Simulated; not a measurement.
## STM study: W(100) (Im-3m bulk, 5 atomic planes (those closer than 0.6 Å count as one), 6 Å) with one Os in place of W in a 2 × 2 cell

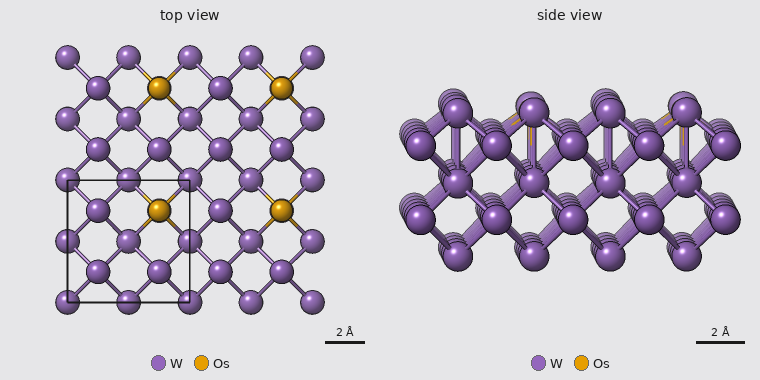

The relaxed structure from above and from the side.

Theory: DFT LDA, scalar-relativistic, plane waves, PAW. Cutoff 420 eV, 9 × 9 k-points, Gaussian smearing 0.1 eV, dipole correction. The slab is a cut without reconstruction beyond its cell, at the source's lattice constants, with its lower half held fixed and the rest relaxed. The defects repeat every 6.4 Å and interact, so states at the Fermi level and the work function belong to this dense array. No spin polarisation; a magnetic state wasn't tried and may lie lower. Spin–orbit coupling is left out; with W and Os it can shift levels and gaps. The run warns that the functional's potential is rough in the thin density of the vacuum, where the tip is; weak contrasts and barriers may feel it. On this mesh the free atoms still feel up to 0.15 eV/Å.

Model: Tersoff–Hamann, s-wave tip, no tip–sample forces. Bias windows are sharp sums over the levels of the k mesh.

```yaml
crystal:
  lattice:
    - [6.38920, 0.00000, 0.00000]
    - [0.00000, 6.38920, 0.00000]
    - [0.00000, 0.00000, 26.38920]
  atoms:
    - { symbol: W, position: [0.25000, 0.25000, 0.37894] }
    - { symbol: W, position: [0.25000, 0.75000, 0.37894] }
    - { symbol: W, position: [0.75000, 0.25000, 0.37894] }
    - { symbol: W, position: [0.75000, 0.75000, 0.37894] }
    - { symbol: W, position: [0.00000, 0.00000, 0.43947] }
    - { symbol: W, position: [0.00000, 0.50000, 0.43947] }
    - { symbol: W, position: [0.50000, 0.00000, 0.43947] }
    - { symbol: W, position: [0.50000, 0.50000, 0.43947] }
    - { symbol: W, position: [0.25000, 0.25000, 0.49512] }
    - { symbol: W, position: [0.25000, 0.75000, 0.49599] }
    - { symbol: W, position: [0.75000, 0.25000, 0.49599] }
    - { symbol: W, position: [0.75000, 0.75000, 0.49574] }
    - { symbol: W, position: [0.00146, 0.00146, 0.55718] }
    - { symbol: W, position: [0.00146, 0.49854, 0.55718] }
    - { symbol: W, position: [0.49854, 0.00146, 0.55718] }
    - { symbol: W, position: [0.49854, 0.49854, 0.55718] }
    - { symbol: W, position: [0.25000, 0.25000, 0.60649] }
    - { symbol: W, position: [0.25000, 0.75000, 0.60751] }
    - { symbol: W, position: [0.75000, 0.25000, 0.60751] }
    - { symbol: Os, position: [0.75000, 0.75000, 0.60378] }
```

The last single point, restarted from the relaxation's density, took 100 s on 4 threads of Intel(R) Xeon(R) 6975P-C (Granite Rapids), with other jobs on the host, peak memory 5.1 GiB.

Part 1: The defect in the image

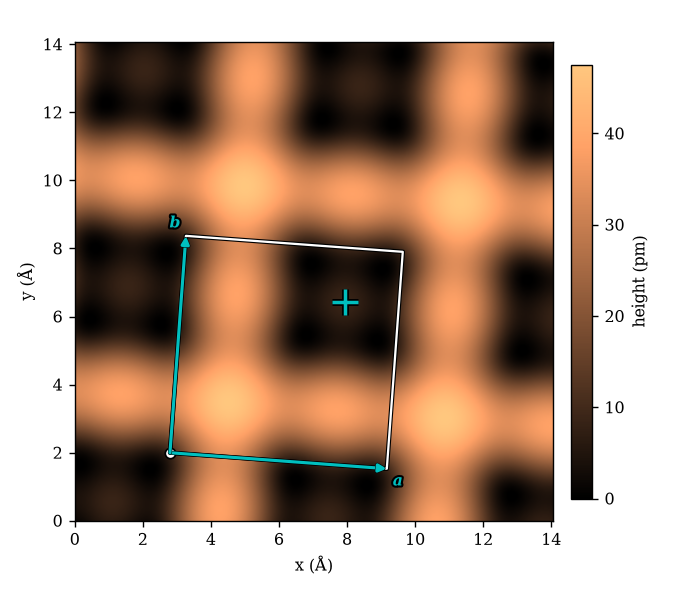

Constant-current image at a set point of 9.6 × 10⁻⁴ e/Å³, sample bias +1.50 V, of W(100) (Im-3m bulk, 5 atomic planes (those closer than 0.6 Å count as one), 6 Å) with one defect or adsorbate in every 2 × 2 cell; the cross marks its site, and a white outline, where drawn, is that cell.

> The feature is Os in place of W. How does it appear?

Its site appears as a depression about 34 pm deep against the mean of the area farther than 3.6 Å from it. The brightest spots lie over the top W atoms away from the dopant, with weaker maxima over the top W atoms next to the dopant; the darkest points are over points 1.4 Å to the side of the Os dopant.

Part 2: One image

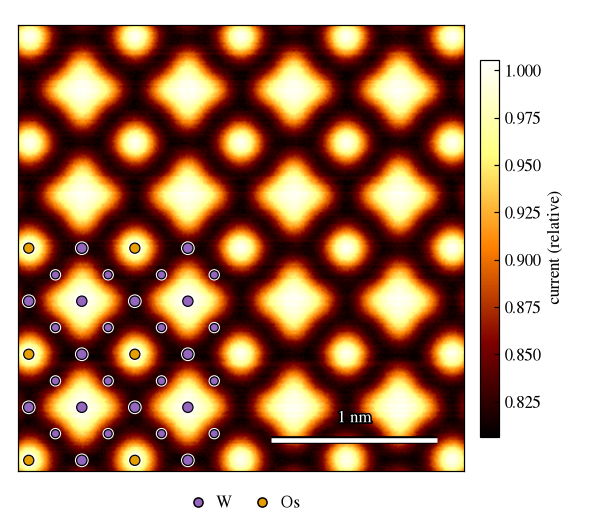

Constant-height image 3.5 Å above the topmost atom of this surface, sample bias +0.25 V. The atoms seen from above are drawn over one corner (deeper ones smaller). Noise was added to mimic a scan.

> Which atoms or sites appear bright, which dark, and how strong is the contrast?

The brightest spots lie over the Os dopant and the top W atoms away from the dopant; the darkest points are over the top W atoms next to the dopant. The brightest point carries 1.2 times the current of the darkest. So weak a contrast (1.23 times) depends on the k-mesh and on the tip.

Part 3: Approach curves

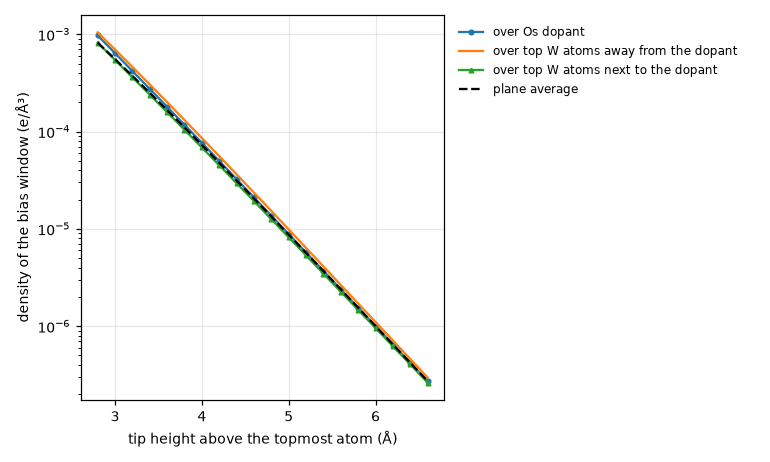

Approach curves over this surface at a sample bias of +0.50 V.

> How fast does the current decay, and what apparent barrier height does that imply?

Near 4 Å the plane average falls as exp(−2.09 z/Å), a factor of 8 per ångström, which gives an apparent barrier of 4.1 eV (0.952 eV Å² times the slope squared). The vacuum level lies 4.40 eV above zero bias. The upper edge of the window lies 3.90 eV under it. The apparent barrier is close to 3.90 eV. At 4 Å the 0.25 eV of states nearest the upper edge carry 56 % of the density.

Part 4: States by depth

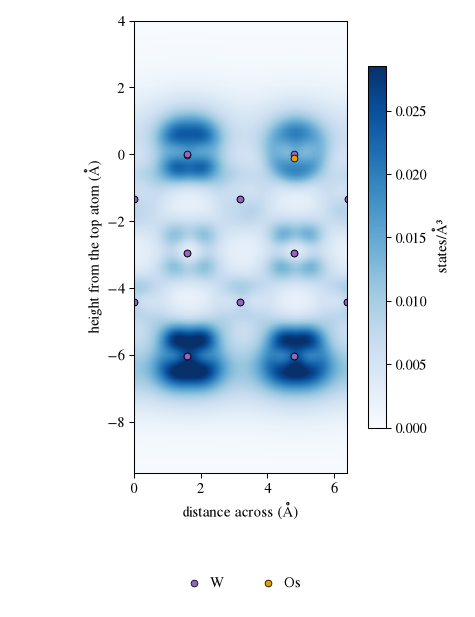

Density of all states between +0.25 and +0.50 eV (zero: the Fermi level) of this surface: side view, averaged along the second cell vector.

The picture shows the smooth PAW orbitals' density alone, which lacks about 11 % of these states' charge, near the nuclei; the shares below count all of it.

> Where in the slab do these states sit?

The window holds 4.5 states per cell. Shares by plane (space cut midway between planes), top to bottom: OsW3 28 %, W (4 atoms) 10 %, W (4 atoms) 11 %, W (4 atoms) 11 %, W (4 atoms) 40 %; the outer planes' shares include the vacuum, and density in a gap between layers is shared out between the planes on either side.

Part 5: Bias series

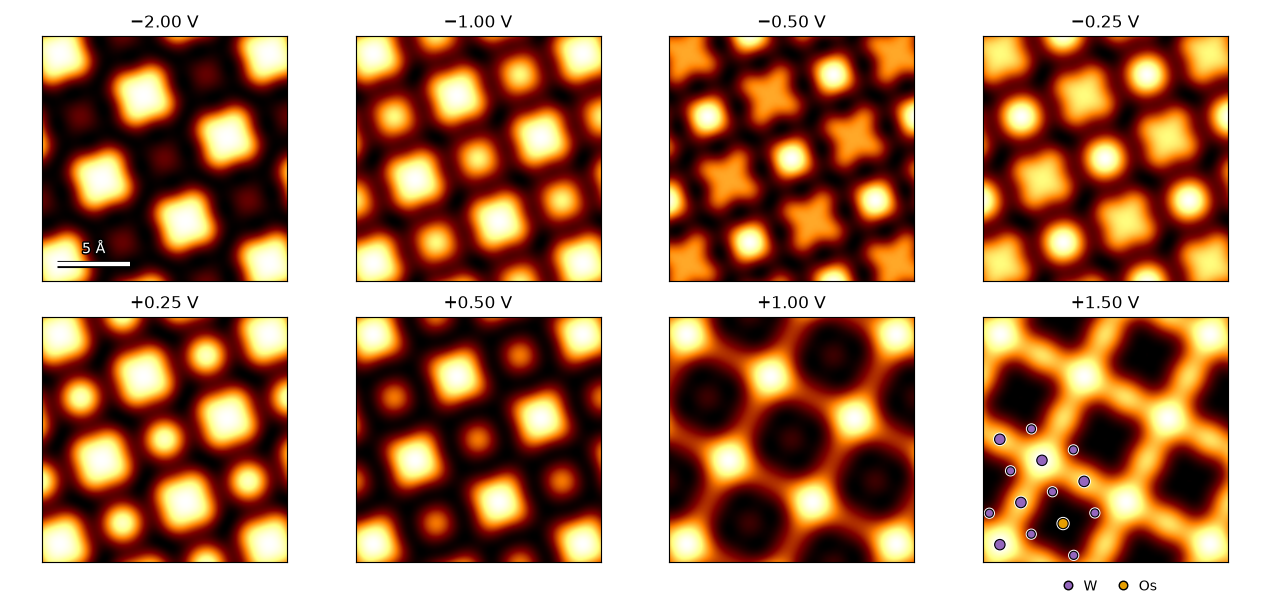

Constant-height images of this surface at 8 sample biases, each on its own colour scale; the last has the atoms seen from above drawn over one corner (deeper ones smaller).

> How do the images change with bias?

| bias | height (Å) | bright/dark | brightest over |
| --- | --- | --- | --- |
| −2.00 V | 4.0 | 1.1 | top W atoms away from the dopant |
| −1.00 V | 4.0 | 1.1 | top W atoms away from the dopant |
| −0.50 V | 4.0 | 1.1 | Os dopant |
| −0.25 V | 4.0 | 1.3 | Os dopant |
| +0.25 V | 4.0 | 1.2 | top W atoms away from the dopant |
| +0.50 V | 4.0 | 1.3 | top W atoms away from the dopant |
| +1.00 V | 4.0 | 1.7 | top W atoms away from the dopant |
| +1.50 V | 4.0 | 2.4 | top W atoms away from the dopant |

The slab has states at the Fermi level, so this model gives a current down to small biases. Its work function (top face) is 4.40 eV.

The weakest contrasts here depend on the k mesh and on the tip.
